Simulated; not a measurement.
# BaF₂: density of states around the gap, and what it means for S

Frankdicksonite (BaF₂) in the cubic space group Fm3̄m, a = 6.200 Å. The bands were computed in Quantum ESPRESSO with LDA on 14 × 14 × 14 k-points. The curves assume rigid bands and one relaxation time τ for all carriers.

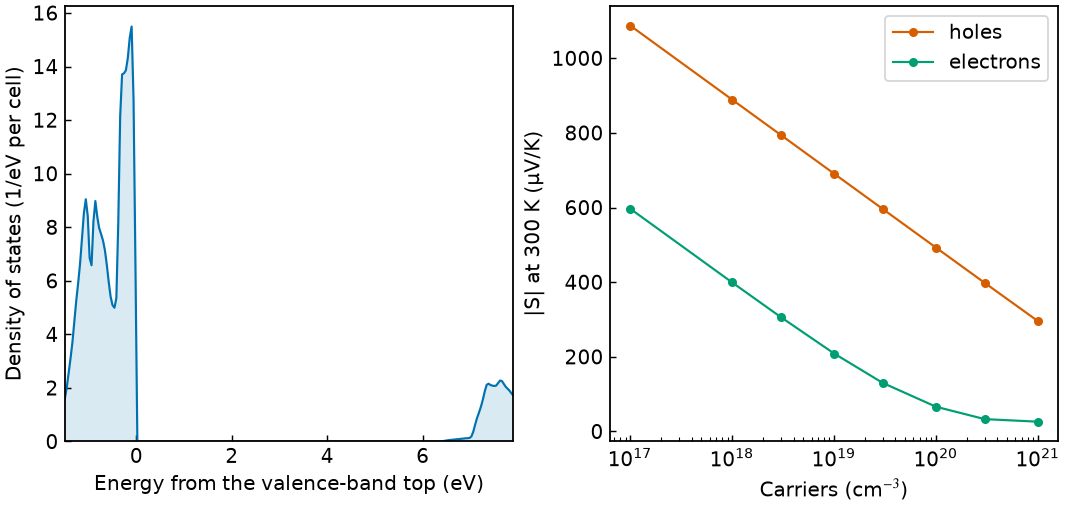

The computed gap is 6.42 eV; gaps from LDA are as a rule too small. Within 0.3 eV of the edges of the gap the cell has 4.0 states below and 0.016 above, both spins counted. Where an edge holds more states, the same number of carriers leaves the Fermi level further out of the band, so |S| is larger for holes: 492 against 66 µV/K for electrons at 10²⁰ cm⁻³. A crystal with so wide a gap can hardly be doped like this; the curves show what its bands alone would give.

Wall times in the study that this comes from, which may hold more runs than are used here (LDA, BaF2, 3 atoms), on shared hosts:

| program | run | k-mesh | cutoff | dense mesh | hardware | runs | wall time |
| --- | --- | --- | --- | --- | --- | --- | --- |
| Quantum ESPRESSO's pw.x | SCF | 6×6×6 | 84 Ry | – | 4 MPI ranks of Intel Xeon Platinum 8259CL at 2.50GHz (Skylake/Cascade Lake) | 6 | 12 to 30 s each |
| Quantum ESPRESSO's pw.x | states at fixed density | 16×16×16 | 84 Ry | 16×16×16 | 4 MPI ranks of Intel Xeon Platinum 8259CL at 2.50GHz (Skylake/Cascade Lake) | 1 | 64 s |
| Quantum ESPRESSO's pw.x | bands at fixed density | – | 84 Ry | – | 4 MPI ranks of Intel Xeon Platinum 8259CL at 2.50GHz (Skylake/Cascade Lake) | 9 | 5.2 to 78 s each |
| Quantum ESPRESSO's pw.x | relaxation of atoms | 6×6×6 | 84 Ry | – | 4 MPI ranks of Intel Xeon Platinum 8259CL at 2.50GHz (Skylake/Cascade Lake) | 2 | 1.8 min each |
| Quantum ESPRESSO's ph.x | phonons by linear response | 6×6×6 | 84 Ry | – | 4 MPI ranks of Intel Xeon Platinum 8259CL at 2.50GHz (Skylake/Cascade Lake) | 1 | 4.5 min |
| Quantum ESPRESSO's dynmat.x | zone-centre modes, IR and Raman | 6×6×6 | 84 Ry | – | 1 thread of Intel Xeon Platinum 8259CL at 2.50GHz (Skylake/Cascade Lake) | 2 | 0.61 to 0.62 s each |
| Quantum ESPRESSO's pw.x | SCF | 6×6×6 | 45 Ry | – | 4 MPI ranks of Intel Xeon Platinum 8259CL at 2.50GHz (Skylake/Cascade Lake) | 1 | 11 s |
| Quantum ESPRESSO's pw.x | states at fixed density | 14×14×14 | 45 Ry | 14×14×14 | 4 MPI ranks of Intel Xeon Platinum 8259CL at 2.50GHz (Skylake/Cascade Lake) | 1 | 21 s |
| Quantum ESPRESSO's pw.x | bands at fixed density | – | 45 Ry | – | 4 MPI ranks of Intel Xeon Platinum 8259CL at 2.50GHz (Skylake/Cascade Lake) | 3 | 5.5 to 27 s each |

Each time is that of one step. Some steps read the files of earlier runs, which need not all be listed here.

[This study's Quantum ESPRESSO runs used version 7.5.]
